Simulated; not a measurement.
**CdAu: a two-dimensional strain map**

The task, for CdAu: map the energy over biaxial and axial strain.

The COD cell was measured well above room temperature, so it is larger than a cold one.

Method: DFT LDA, scalar-relativistic, plane waves, PAW.

1 further run of the same task is left out (set aside as unsound or not needed).

### Step 1. The system as given

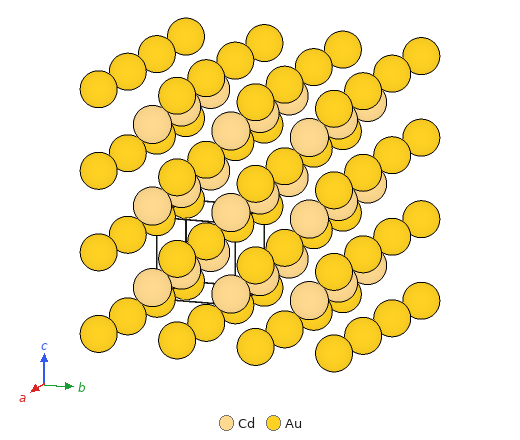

Start, viewed slightly off an axis; cadmium orange, gold amber. 3×3×3 cells are drawn. Atoms on the faces are drawn again on the opposite ones.

Coordinates:

```xyz
2
Lattice="3.3400 0.0000 0.0000 0.0000 3.3400 0.0000 0.0000 0.0000 3.3400" Properties=species:S:1:pos:R:3 pbc="T T T"
Cd    1.6700    1.6700    1.6700
Au    0.0000    0.0000    0.0000
```

The structure comes from the Crystallography Open Database.

### Step 2. A first look at the start

input.yaml

```yaml
crystal:
  lattice:
    - [3.34, 0.0, 0.0]
    - [0.0, 3.34, 0.0]
    - [0.0, 0.0, 3.34]
  atoms:
    - { symbol: Cd, position: [0.5, 0.5, 0.5] }
    - { symbol: Au, position: [0.0, 0.0, 0.0] }
basis:
  ecutwfc: 420
kpoints:
  mp_grid: { grid: [6, 6, 6] }
hamiltonian:
  xc: lda
scf:
  occupations: { method: gaussian, width: 0.1 }
output:
  forces: true
  stress: true
  eigenvalues: true
```

What it wrote, cut to the lines that bear on the results:

```text
Warning: RAYON_NUM_THREADS=1 ignored (pool sized by the plan → 1); use --threads N
[...]
Pseudopotentials: kind: paw
Pseudopotential: Cd, paw, valence charge 20, recommended cutoff 420 eV (normal), Cd.paw
Pseudopotential: Au, paw, valence charge 19, recommended cutoff 420 eV (normal), Au.paw
Functional definition: SPW92
[...]
Crystal: 2 atoms, lattice volume = 37.260 Å³
Basis set: ecut = 420 eV, 739 PW (Γ)
Bands: 24, of which v1, the nominal top of the filled ones, is band 20 counted from 1 (19 counted from 0)
Symmetry: 48 space group operations
Space group: Pm-3m (ITA 221), of the structure as read, at distance tolerance 3.3e-5 Å
k-points: 20 of 216
[...]
SCF iter   1: F=—  HF=-20983.141805 eV  |F-HF|=—  |Δ(HF+E_count)|=         —  Δρ=9.14e-3  dr2=1.84e-2  ethr=1.77e-3  ⟨swp⟩=5.8  Hψ=1915  notcnv=0
[...]
SCF iter   6: F=-20983.136627 eV  HF=-20983.136627 eV  |F-HF|=2.35e-8  |Δ(HF+E_count)|=   2.22e-7  Δρ=1.16e-5  dr2=3.68e-8  ethr=2.56e-10  ⟨swp⟩=4.2  Hψ=2045  notcnv=0
[...]
SCF converged after 6 iterations
Free energy (F): -20983.136627 eV
[...]
E sigma→0 (E₀):  -20983.133445 eV
Entropy (-TS):   -0.006365 eV (-3.182 meV/atom)
Fermi energy:    17.707031 eV
[...]
--- Forces (eV/Å), atoms counted from 1 ---
  atom   1  Cd    -0.00000000     0.00000000     0.00000000
  atom   2  Au    -0.00000000     0.00000000     0.00000000
[...]
--- Stress (GPa, compression-positive) ---
       -6.018849       0.000000      -0.000000
        0.000000      -6.018849       0.000000
        0.000000       0.000000      -6.018849
  P = ⅓ Tr σ = -6.0188 GPa (-60.188 kbar)
--- Band table (eV; the first three rows and the last of 20) ---
  k-point 0: bands = ["-88.3055", "-84.8896", "-46.0222", "-46.0222", "-46.0222", "-39.6091", "-39.6091", "-39.6091", "8.0189", "8.2986", "8.2986", "9.0230", "9.0230", "9.0230", "12.7821", "12.7821", "14.0688", "14.0688", "14.0688", "22.3803", "22.3803", "22.3803", "25.5660", "29.5454"]
[...]
```

Wall time 1.3 s (1 thread of an x86-64 CPU, shared host); peak memory 0.34 GiB.

The cell is taken as given, not relaxed at this level.

### Step 3. The reference: the undisturbed cell on the scan's mesh

input.yaml: that of step 2 with these lines changed.

```diff
@@ -11,3 +11,3 @@
 kpoints:
-  mp_grid: { grid: [6, 6, 6] }
+  mp_grid: { grid: [14, 14, 14] }
 hamiltonian:
@@ -15,3 +15,3 @@
 scf:
-  occupations: { method: gaussian, width: 0.1 }
+  occupations: { method: gaussian, width: 0.15 }
 output:
```

What it wrote, cut to the lines that bear on the results:

```text
Warning: RAYON_NUM_THREADS=1 ignored (pool sized by the plan → 1); use --threads N
[...]
[... 4 set-up lines as earlier in the session ...]
[...]
Crystal: 2 atoms, lattice volume = 37.260 Å³
Basis set: ecut = 420 eV, 739 PW (Γ)
Bands: 24, of which v1, the nominal top of the filled ones, is band 20 counted from 1 (19 counted from 0)
[... 2 set-up lines as earlier in the session ...]
k-points: 120 of 2744
[...]
SCF iter   1: F=—  HF=-20983.177973 eV  |F-HF|=—  |Δ(HF+E_count)|=         —  Δρ=8.90e-3  dr2=1.74e-2  ethr=1.77e-3  ⟨swp⟩=5.2  Hψ=11042  notcnv=0
[...]
SCF iter   6: F=-20983.173064 eV  HF=-20983.173064 eV  |F-HF|=3.71e-8  |Δ(HF+E_count)|=   2.17e-7  Δρ=1.28e-5  dr2=4.78e-8  ethr=2.56e-10  ⟨swp⟩=5.9  Hψ=11724  notcnv=0
[...]
SCF converged after 6 iterations
Free energy (F): -20983.173064 eV
[...]
E sigma→0 (E₀):  -20983.169588 eV
Entropy (-TS):   -0.006953 eV (-3.476 meV/atom)
Fermi energy:    17.649787 eV
[...]
--- Forces (eV/Å), atoms counted from 1 ---
  atom   1  Cd     0.00000000    -0.00000000    -0.00000000
  atom   2  Au    -0.00000000    -0.00000000     0.00000000
[...]
--- Stress (GPa, compression-positive) ---
       -6.183526       0.000000       0.000000
        0.000000      -6.183526       0.000000
        0.000000       0.000000      -6.183526
  P = ⅓ Tr σ = -6.1835 GPa (-61.835 kbar)
--- Band table (eV; the first three rows and the last of 120) ---
  k-point 0: bands = ["-88.2919", "-84.8948", "-46.0276", "-46.0276", "-46.0276", "-39.5966", "-39.5966", "-39.5966", "8.0188", "8.2941", "8.2941", "9.0179", "9.0179", "9.0179", "12.7896", "12.7896", "14.0772", "14.0772", "14.0772", "22.3798", "22.3798", "22.3798", "25.5664", "29.5458"]
[...]
```

Wall time 4 s (1 thread of an x86-64 CPU, shared host); peak memory 0.42 GiB.

The reference gives a free energy of -20983.1731 eV, pressure -6.18 GPa, largest force 0.000 eV/Å and gap on the mesh none (metal).

### Step 4. The scan: a two-dimensional strain map

The cell is strained by p along both x and y and by q along z, with fractional coordinates fixed.

### Step 5. At p = -0.050, q = -0.050

input.yaml: that of step 3 with these lines changed.

```diff
@@ -2,5 +2,5 @@
   lattice:
-    - [3.34, 0.0, 0.0]
-    - [0.0, 3.34, 0.0]
-    - [0.0, 0.0, 3.34]
+    - [3.173, 0.0, 0.0]
+    - [0.0, 3.173, 0.0]
+    - [0.0, 0.0, 3.173]
   atoms:
```

What it wrote, cut to the lines that bear on the results:

```text
Warning: RAYON_NUM_THREADS=1 ignored (pool sized by the plan → 1); use --threads N
[...]
[... 4 set-up lines as earlier in the session ...]
[...]
Crystal: 2 atoms, lattice volume = 31.946 Å³
Basis set: ecut = 420 eV, 619 PW (Γ)
Bands: 24, of which v1, the nominal top of the filled ones, is band 20 counted from 1 (19 counted from 0)
[... 1 set-up line as earlier in the session ...]
Space group: Pm-3m (ITA 221), of the structure as read, at distance tolerance 3.2e-5 Å
k-points: 120 of 2744
[...]
SCF iter   1: F=—  HF=-20983.054409 eV  |F-HF|=—  |Δ(HF+E_count)|=         —  Δρ=8.79e-3  dr2=1.28e-2  ethr=1.77e-3  ⟨swp⟩=5.0  Hψ=10919  notcnv=0
[...]
SCF iter   6: F=-20983.050726 eV  HF=-20983.050726 eV  |F-HF|=1.81e-8  |Δ(HF+E_count)|=   1.25e-7  Δρ=1.01e-5  dr2=2.40e-8  ethr=2.56e-10  ⟨swp⟩=5.5  Hψ=10631  notcnv=0
[...]
SCF converged after 6 iterations
Free energy (F): -20983.050726 eV
[...]
E sigma→0 (E₀):  -20983.048200 eV
Entropy (-TS):   -0.005053 eV (-2.526 meV/atom)
Fermi energy:    21.640327 eV
[...]
--- Forces (eV/Å), atoms counted from 1 ---
  atom   1  Cd     0.00000000    -0.00000000     0.00000000
  atom   2  Au    -0.00000000    -0.00000000     0.00000000
[...]
--- Stress (GPa, compression-positive) ---
       17.425995       0.000000       0.000000
        0.000000      17.425995       0.000000
        0.000000      -0.000000      17.425995
  P = ⅓ Tr σ = 17.4260 GPa (174.260 kbar)
--- Band table (eV; the first three rows and the last of 120) ---
  k-point 0: bands = ["-84.8807", "-81.3448", "-42.4839", "-42.4839", "-42.4839", "-36.2017", "-36.2017", "-36.2017", "10.4658", "11.3490", "11.3490", "12.4490", "12.4490", "12.4490", "16.0787", "16.0787", "17.7012", "17.7012", "17.7012", "26.4907", "26.4907", "26.4907", "31.4139", "34.7725"]
[...]
```

Run time: 2.4 s. Hardware: 1 thread of an x86-64 CPU, shared host; peak memory 0.41 GiB.

### Step 6. p = -0.050, q = 0.000

input.yaml: that of step 5 with these lines changed.

```diff
@@ -4,3 +4,3 @@
     - [0.0, 3.173, 0.0]
-    - [0.0, 0.0, 3.173]
+    - [0.0, 0.0, 3.34]
   atoms:
```

What it wrote, cut to the lines that bear on the results:

```text
Warning: RAYON_NUM_THREADS=1 ignored (pool sized by the plan → 1); use --threads N
[...]
[... 4 set-up lines as earlier in the session ...]
[...]
Crystal: 2 atoms, lattice volume = 33.627 Å³
Basis set: ecut = 420 eV, 659 PW (Γ)
Bands: 24, of which v1, the nominal top of the filled ones, is band 20 counted from 1 (19 counted from 0)
Symmetry: 16 space group operations
Space group: P4/mmm (ITA 123), of the structure as read, at distance tolerance 3.2e-5 Å
k-points: 288 of 2744
[...]
SCF iter   1: F=—  HF=-20983.183607 eV  |F-HF|=—  |Δ(HF+E_count)|=         —  Δρ=8.69e-3  dr2=1.35e-2  ethr=1.77e-3  ⟨swp⟩=5.0  Hψ=25933  notcnv=0
[...]
SCF iter   6: F=-20983.179726 eV  HF=-20983.179726 eV  |F-HF|=2.50e-8  |Δ(HF+E_count)|=   1.80e-7  Δρ=1.18e-5  dr2=3.48e-8  ethr=2.56e-10  ⟨swp⟩=5.6  Hψ=27444  notcnv=0
[...]
SCF converged after 6 iterations
Free energy (F): -20983.179726 eV
[...]
E sigma→0 (E₀):  -20983.176514 eV
Entropy (-TS):   -0.006425 eV (-3.212 meV/atom)
Fermi energy:    20.256034 eV
[...]
--- Forces (eV/Å), atoms counted from 1 ---
  atom   1  Cd     0.00000000    -0.00000000     0.00000000
  atom   2  Au    -0.00000000     0.00000000     0.00000000
[...]
--- Stress (GPa, compression-positive) ---
        7.119532       0.000000       0.000000
        0.000000       7.119532       0.000000
        0.000000       0.000000       7.839080
  P = ⅓ Tr σ = 7.3594 GPa (73.594 kbar)
--- Band table (eV; the first three rows and the last of 288) ---
  k-point 0: bands = ["-86.0804", "-82.5830", "-43.7192", "-43.7192", "-43.7189", "-37.4066", "-37.3877", "-37.3877", "9.6016", "10.2767", "10.3128", "11.2237", "11.2237", "11.3439", "14.7964", "15.0057", "16.4104", "16.4104", "16.4726", "24.0847", "25.5570", "25.5570", "29.1489", "32.7383"]
[...]
```

It took 6.9 s on 1 thread of an x86-64 CPU, shared host; peak memory 0.51 GiB.

### Step 7. p = -0.050, q = 0.050

input.yaml: that of step 6 with these lines changed.

```diff
@@ -4,3 +4,3 @@
     - [0.0, 3.173, 0.0]
-    - [0.0, 0.0, 3.34]
+    - [0.0, 0.0, 3.507]
   atoms:
```

What it wrote, cut to the lines that bear on the results:

```text
[...]
SCF converged after 6 iterations
Free energy (F): -20983.218823 eV
[...]
E sigma→0 (E₀):  -20983.216316 eV
Entropy (-TS):   -0.005012 eV (-2.506 meV/atom)
Fermi energy:    18.974388 eV
[...]
--- Forces (eV/Å), atoms counted from 1 ---
  atom   1  Cd     0.00000000     0.00000000     0.00000000
  atom   2  Au     0.00000000     0.00000000     0.00000000
[...]
--- Stress (GPa, compression-positive) ---
       -0.120919       0.000000       0.000000
        0.000000      -0.120919       0.000000
        0.000000       0.000000      -0.038353
  P = ⅓ Tr σ = -0.0934 GPa (-0.934 kbar)
--- Band table (eV; the first three rows and the last of 288) ---
  k-point 0: bands = ["-87.1583", "-83.7154", "-44.8492", "-44.8492", "-44.8476", "-38.4905", "-38.4529", "-38.4529", "8.8240", "9.2764", "9.3452", "10.1220", "10.1220", "10.3103", "13.6588", "13.9814", "15.2605", "15.2605", "15.3875", "21.9853", "24.7194", "24.7194", "26.8040", "31.2347"]
[...]
```

It took 6.8 s on 1 thread of an x86-64 CPU, shared host; peak memory 0.51 GiB.

### Step 8. p = 0.000, q = -0.050

input.yaml: that of step 7 with these lines changed.

```diff
@@ -2,5 +2,5 @@
   lattice:
-    - [3.173, 0.0, 0.0]
-    - [0.0, 3.173, 0.0]
-    - [0.0, 0.0, 3.507]
+    - [3.34, 0.0, 0.0]
+    - [0.0, 3.34, 0.0]
+    - [0.0, 0.0, 3.173]
   atoms:
```

What it wrote, cut to the lines that bear on the results:

```text
Warning: RAYON_NUM_THREADS=1 ignored (pool sized by the plan → 1); use --threads N
[...]
[... 4 set-up lines as earlier in the session ...]
[...]
Crystal: 2 atoms, lattice volume = 35.397 Å³
Basis set: ecut = 420 eV, 715 PW (Γ)
Bands: 24, of which v1, the nominal top of the filled ones, is band 20 counted from 1 (19 counted from 0)
[... 1 set-up line as earlier in the session ...]
Space group: P4/mmm (ITA 123), of the structure as read, at distance tolerance 3.3e-5 Å
k-points: 288 of 2744
[...]
SCF iter   1: F=—  HF=-20983.219542 eV  |F-HF|=—  |Δ(HF+E_count)|=         —  Δρ=8.83e-3  dr2=1.54e-2  ethr=1.77e-3  ⟨swp⟩=5.0  Hψ=26026  notcnv=0
[...]
SCF iter   6: F=-20983.215083 eV  HF=-20983.215083 eV  |F-HF|=3.47e-8  |Δ(HF+E_count)|=   2.42e-7  Δρ=1.36e-5  dr2=4.78e-8  ethr=2.56e-10  ⟨swp⟩=5.8  Hψ=28204  notcnv=0
[...]
SCF converged after 6 iterations
Free energy (F): -20983.215083 eV
[...]
E sigma→0 (E₀):  -20983.211756 eV
Entropy (-TS):   -0.006654 eV (-3.327 meV/atom)
Fermi energy:    18.915141 eV
[...]
--- Forces (eV/Å), atoms counted from 1 ---
  atom   1  Cd     0.00000000    -0.00000000     0.00000000
  atom   2  Au    -0.00000000     0.00000000     0.00000000
[...]
--- Stress (GPa, compression-positive) ---
       -0.393235       0.000000       0.000000
        0.000000      -0.393235       0.000000
        0.000000       0.000000      -0.376360
  P = ⅓ Tr σ = -0.3876 GPa (-3.876 kbar)
--- Band table (eV; the first three rows and the last of 288) ---
  k-point 0: bands = ["-87.2191", "-83.7667", "-44.9015", "-44.9001", "-44.9001", "-38.5339", "-38.5339", "-38.5137", "8.7865", "9.2487", "9.3026", "10.0418", "10.1579", "10.1579", "13.6991", "13.9125", "15.1736", "15.2470", "15.2470", "23.2048", "23.2048", "24.6815", "27.2531", "30.7901"]
[...]
```

Run time: 6.6 s. Hardware: 1 thread of an x86-64 CPU, shared host; peak memory 0.51 GiB.

### Step 9. Point p = 0.000, q = 0.050

input.yaml: that of step 8 with these lines changed.

```diff
@@ -4,3 +4,3 @@
     - [0.0, 3.34, 0.0]
-    - [0.0, 0.0, 3.173]
+    - [0.0, 0.0, 3.507]
   atoms:
```

What it wrote, cut to the lines that bear on the results:

```text
Warning: RAYON_NUM_THREADS=1 ignored (pool sized by the plan → 1); use --threads N
[...]
[... 4 set-up lines as earlier in the session ...]
[...]
Crystal: 2 atoms, lattice volume = 39.123 Å³
Basis set: ecut = 420 eV, 755 PW (Γ)
Bands: 24, of which v1, the nominal top of the filled ones, is band 20 counted from 1 (19 counted from 0)
[... 1 set-up line as earlier in the session ...]
Space group: P4/mmm (ITA 123), of the structure as read, at distance tolerance 3.4e-5 Å
k-points: 288 of 2744
[...]
SCF iter   1: F=—  HF=-20983.084412 eV  |F-HF|=—  |Δ(HF+E_count)|=         —  Δρ=8.87e-3  dr2=1.95e-2  ethr=1.77e-3  ⟨swp⟩=5.1  Hψ=26270  notcnv=0
[...]
SCF iter   6: F=-20983.078839 eV  HF=-20983.078839 eV  |F-HF|=5.41e-8  |Δ(HF+E_count)|=   3.14e-7  Δρ=1.41e-5  dr2=7.11e-8  ethr=2.56e-10  ⟨swp⟩=3.9  Hψ=27838  notcnv=0
[...]
SCF converged after 6 iterations
Free energy (F): -20983.078839 eV
[...]
E sigma→0 (E₀):  -20983.075345 eV
Entropy (-TS):   -0.006988 eV (-3.494 meV/atom)
Fermi energy:    16.524435 eV
[...]
--- Forces (eV/Å), atoms counted from 1 ---
  atom   1  Cd     0.00000000     0.00000000     0.00000000
  atom   2  Au    -0.00000000     0.00000000     0.00000000
[...]
--- Stress (GPa, compression-positive) ---
      -10.397686       0.000000       0.000000
        0.000000     -10.397686       0.000000
        0.000000       0.000000      -9.796607
  P = ⅓ Tr σ = -10.1973 GPa (-101.973 kbar)
--- Band table (eV; the first three rows and the last of 288) ---
  k-point 0: bands = ["-89.2528", "-85.9247", "-47.0574", "-47.0574", "-47.0547", "-40.5626", "-40.5507", "-40.5507", "7.3267", "7.3568", "7.4001", "7.9934", "7.9934", "8.0646", "11.7874", "11.9226", "13.0434", "13.0434", "13.1049", "20.3750", "21.6393", "21.6393", "23.7508", "27.8571"]
[...]
```

It took 6.8 s on 1 thread of an x86-64 CPU, shared host; peak memory 0.5 GiB.

### Step 10. Point p = 0.050, q = -0.050

input.yaml: that of step 9 with these lines changed.

```diff
@@ -2,5 +2,5 @@
   lattice:
-    - [3.34, 0.0, 0.0]
-    - [0.0, 3.34, 0.0]
-    - [0.0, 0.0, 3.507]
+    - [3.507, 0.0, 0.0]
+    - [0.0, 3.507, 0.0]
+    - [0.0, 0.0, 3.173]
   atoms:
```

What it wrote, cut to the lines that bear on the results:

```text
Warning: RAYON_NUM_THREADS=1 ignored (pool sized by the plan → 1); use --threads N
[...]
[... 4 set-up lines as earlier in the session ...]
[...]
Crystal: 2 atoms, lattice volume = 39.025 Å³
Basis set: ecut = 420 eV, 751 PW (Γ)
Bands: 24, of which v1, the nominal top of the filled ones, is band 20 counted from 1 (19 counted from 0)
[... 2 set-up lines as earlier in the session ...]
k-points: 288 of 2744
[...]
SCF iter   1: F=—  HF=-20983.092989 eV  |F-HF|=—  |Δ(HF+E_count)|=         —  Δρ=8.91e-3  dr2=1.98e-2  ethr=1.77e-3  ⟨swp⟩=5.1  Hψ=26059  notcnv=0
[...]
SCF iter   6: F=-20983.087248 eV  HF=-20983.087248 eV  |F-HF|=6.10e-8  |Δ(HF+E_count)|=   3.72e-7  Δρ=1.57e-5  dr2=8.11e-8  ethr=2.56e-10  ⟨swp⟩=3.9  Hψ=29052  notcnv=0
[...]
SCF converged after 6 iterations
Free energy (F): -20983.087248 eV
[...]
E sigma→0 (E₀):  -20983.083824 eV
Entropy (-TS):   -0.006848 eV (-3.424 meV/atom)
Fermi energy:    16.564605 eV
[...]
--- Forces (eV/Å), atoms counted from 1 ---
  atom   1  Cd     0.00000000    -0.00000000     0.00000000
  atom   2  Au    -0.00000000     0.00000000     0.00000000
[...]
--- Stress (GPa, compression-positive) ---
       -9.804887       0.000000       0.000000
        0.000000      -9.804887       0.000000
        0.000000       0.000000     -10.183844
  P = ⅓ Tr σ = -9.9312 GPa (-99.312 kbar)
--- Band table (eV; the first three rows and the last of 288) ---
  k-point 0: bands = ["-89.2060", "-85.8799", "-47.0147", "-47.0091", "-47.0091", "-40.5153", "-40.5153", "-40.4884", "7.3187", "7.3813", "7.4679", "7.9577", "8.1325", "8.1325", "11.6837", "12.0425", "13.0332", "13.1859", "13.1859", "20.4096", "20.4096", "23.1564", "23.5191", "27.4038"]
[...]
```

Run time: 6.2 s. Hardware: 1 thread of an x86-64 CPU, shared host; peak memory 0.52 GiB.

### Step 11. Point p = 0.050, q = 0.000

input.yaml: that of step 10 with these lines changed.

```diff
@@ -4,3 +4,3 @@
     - [0.0, 3.507, 0.0]
-    - [0.0, 0.0, 3.173]
+    - [0.0, 0.0, 3.34]
   atoms:
```

What it wrote, cut to the lines that bear on the results:

```text
Warning: RAYON_NUM_THREADS=1 ignored (pool sized by the plan → 1); use --threads N
[...]
[... 4 set-up lines as earlier in the session ...]
[...]
Crystal: 2 atoms, lattice volume = 41.079 Å³
Basis set: ecut = 420 eV, 783 PW (Γ)
Bands: 24, of which v1, the nominal top of the filled ones, is band 20 counted from 1 (19 counted from 0)
[... 1 set-up line as earlier in the session ...]
Space group: P4/mmm (ITA 123), of the structure as read, at distance tolerance 3.5e-5 Å
k-points: 288 of 2744
[...]
SCF iter   1: F=—  HF=-20982.941845 eV  |F-HF|=—  |Δ(HF+E_count)|=         —  Δρ=8.91e-3  dr2=2.22e-2  ethr=1.77e-3  ⟨swp⟩=5.2  Hψ=26304  notcnv=0
[...]
SCF iter   6: F=-20982.935407 eV  HF=-20982.935407 eV  |F-HF|=6.76e-8  |Δ(HF+E_count)|=   3.52e-7  Δρ=1.55e-5  dr2=9.32e-8  ethr=2.56e-10  ⟨swp⟩=3.9  Hψ=28441  notcnv=0
[...]
SCF converged after 6 iterations
Free energy (F): -20982.935407 eV
[...]
E sigma→0 (E₀):  -20982.931453 eV
Entropy (-TS):   -0.007909 eV (-3.955 meV/atom)
Fermi energy:    15.441361 eV
[...]
--- Forces (eV/Å), atoms counted from 1 ---
  atom   1  Cd    -0.00000000    -0.00000000     0.00000000
  atom   2  Au     0.00000000     0.00000000     0.00000000
[...]
--- Stress (GPa, compression-positive) ---
      -12.944431       0.000000       0.000000
        0.000000     -12.944431       0.000000
        0.000000       0.000000     -13.192863
  P = ⅓ Tr σ = -13.0272 GPa (-130.272 kbar)
--- Band table (eV; the first three rows and the last of 288) ---
  k-point 0: bands = ["-90.1655", "-86.9101", "-48.0440", "-48.0403", "-48.0403", "-41.4701", "-41.4701", "-41.4564", "6.4657", "6.5205", "6.6749", "7.0063", "7.0743", "7.0743", "10.9125", "11.0527", "12.0524", "12.1219", "12.1219", "19.6752", "19.6752", "20.9418", "22.1919", "26.2984"]
[...]
```

Wall time 6.9 s (1 thread of an x86-64 CPU, shared host); peak memory 0.53 GiB.

### Step 12. Point p = 0.050, q = 0.050

input.yaml: that of step 11 with these lines changed.

```diff
@@ -4,3 +4,3 @@
     - [0.0, 3.507, 0.0]
-    - [0.0, 0.0, 3.34]
+    - [0.0, 0.0, 3.507]
   atoms:
```

What it wrote, cut to the lines that bear on the results:

```text
[...]
SCF converged after 7 iterations
Free energy (F): -20982.752957 eV
[...]
E sigma→0 (E₀):  -20982.748881 eV
Entropy (-TS):   -0.008151 eV (-4.076 meV/atom)
Fermi energy:    14.443272 eV
[...]
--- Forces (eV/Å), atoms counted from 1 ---
  atom   1  Cd     0.00000000    -0.00000000     0.00000000
  atom   2  Au    -0.00000000     0.00000000    -0.00000000
[...]
--- Stress (GPa, compression-positive) ---
      -14.927202      -0.000000       0.000000
        0.000000     -14.927202       0.000000
       -0.000000       0.000000     -14.927202
  P = ⅓ Tr σ = -14.9272 GPa (-149.272 kbar)
--- Band table (eV; the first three rows and the last of 120) ---
  k-point 0: bands = ["-91.0278", "-87.8514", "-48.9829", "-48.9829", "-48.9829", "-42.3273", "-42.3273", "-42.3273", "5.6426", "5.6426", "6.0565", "6.1228", "6.1228", "6.1228", "10.1686", "10.1686", "11.1817", "11.1817", "11.1817", "19.0158", "19.0158", "19.0158", "20.8001", "25.2981"]
[...]
```

It took 4 s on 1 thread of an x86-64 CPU, shared host; peak memory 0.44 GiB.

### Step 13. p = -0.050, q = -0.025

input.yaml: that of step 12 with these lines changed.

```diff
@@ -2,5 +2,5 @@
   lattice:
-    - [3.507, 0.0, 0.0]
-    - [0.0, 3.507, 0.0]
-    - [0.0, 0.0, 3.507]
+    - [3.173, 0.0, 0.0]
+    - [0.0, 3.173, 0.0]
+    - [0.0, 0.0, 3.2565]
   atoms:
```

What it wrote, cut to the lines that bear on the results:

```text
[...]
SCF converged after 6 iterations
Free energy (F): -20983.127467 eV
[...]
E sigma→0 (E₀):  -20983.124113 eV
Entropy (-TS):   -0.006708 eV (-3.354 meV/atom)
Fermi energy:    20.936182 eV
[...]
--- Forces (eV/Å), atoms counted from 1 ---
  atom   1  Cd     0.00000000     0.00000000     0.00000000
  atom   2  Au    -0.00000000     0.00000000     0.00000000
[...]
--- Stress (GPa, compression-positive) ---
       11.958529       0.000000       0.000000
        0.000000      11.958529       0.000000
        0.000000       0.000000      12.070061
  P = ⅓ Tr σ = 11.9957 GPa (119.957 kbar)
--- Band table (eV; the first three rows and the last of 288) ---
  k-point 0: bands = ["-85.4978", "-81.9784", "-43.1160", "-43.1159", "-43.1159", "-36.8231", "-36.8109", "-36.8109", "10.0220", "10.8033", "10.8217", "11.8191", "11.8191", "11.8870", "15.4191", "15.5352", "17.0353", "17.0353", "17.0679", "25.2464", "26.0109", "26.0109", "30.3049", "33.6714"]
[...]
```

It took 8.5 s on 1 thread of an x86-64 CPU, shared host; peak memory 0.51 GiB.

(Continued in part 2 of 2.)

Hardware used for the timed runs behind this: one thread of Arm Neoverse V1 (where recorded). Some machines were shared, and the program was a development build.
